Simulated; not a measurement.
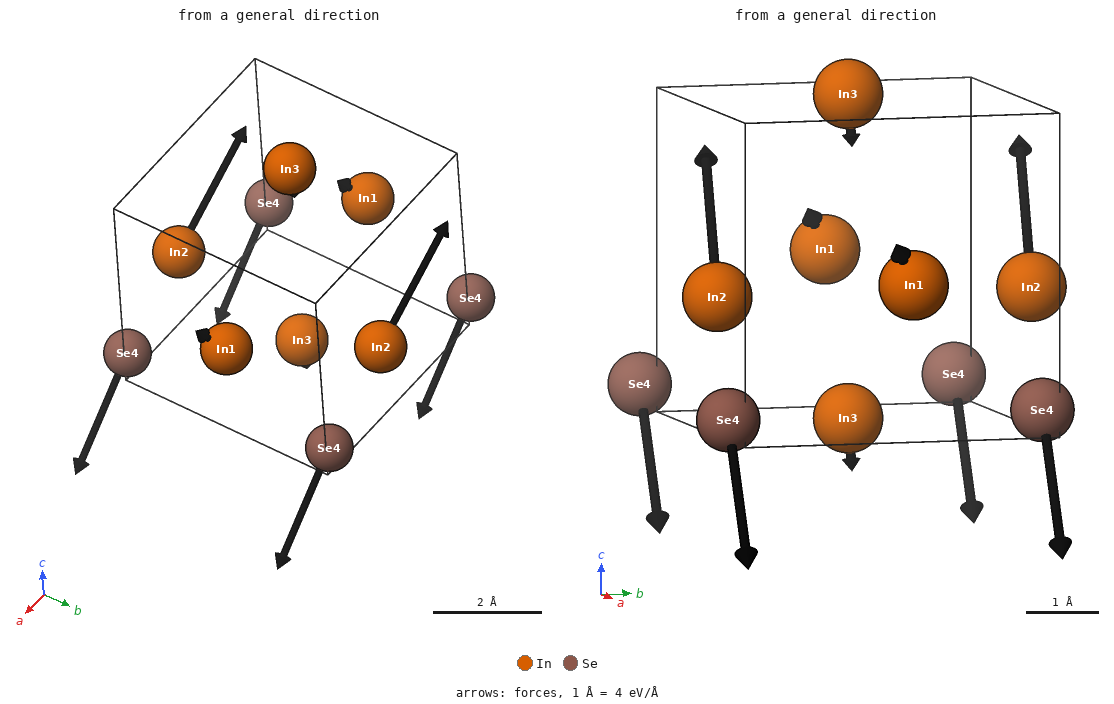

The figure gives a spheres-only picture of the atoms, viewed from two general directions. The frame is the simulation cell; atoms at its boundary are shown with their periodic copies. The arrows are the computed forces on the atoms.

System: In$_{3}$Se. Level of theory: DFT PBEsol+D3(BJ), scalar-relativistic, plane waves, PAW. Settings were a basis cut at 420 eV, a 10×10×10 mesh of k-points, Gaussian smearing of 0.15 eV, no spin polarisation.

Are the atoms in equilibrium?

No. The atoms still feel forces of up to about 9 eV/Å, far above a usual threshold of 0.01 to 0.03 eV/Å.

It goes back to a structure listed in the Materials Project. The cell was then strained or its atoms displaced on purpose. It was run through an electronic-structure code as a DFT input.

Run time: the PBEsol+D3(BJ) single point behind this (4 atoms in its input) took 69 s on one thread of Intel Xeon 6975P-C (Granite Rapids), with a peak memory of 1.3 GiB. The host was shared with other jobs. The program was a development build.
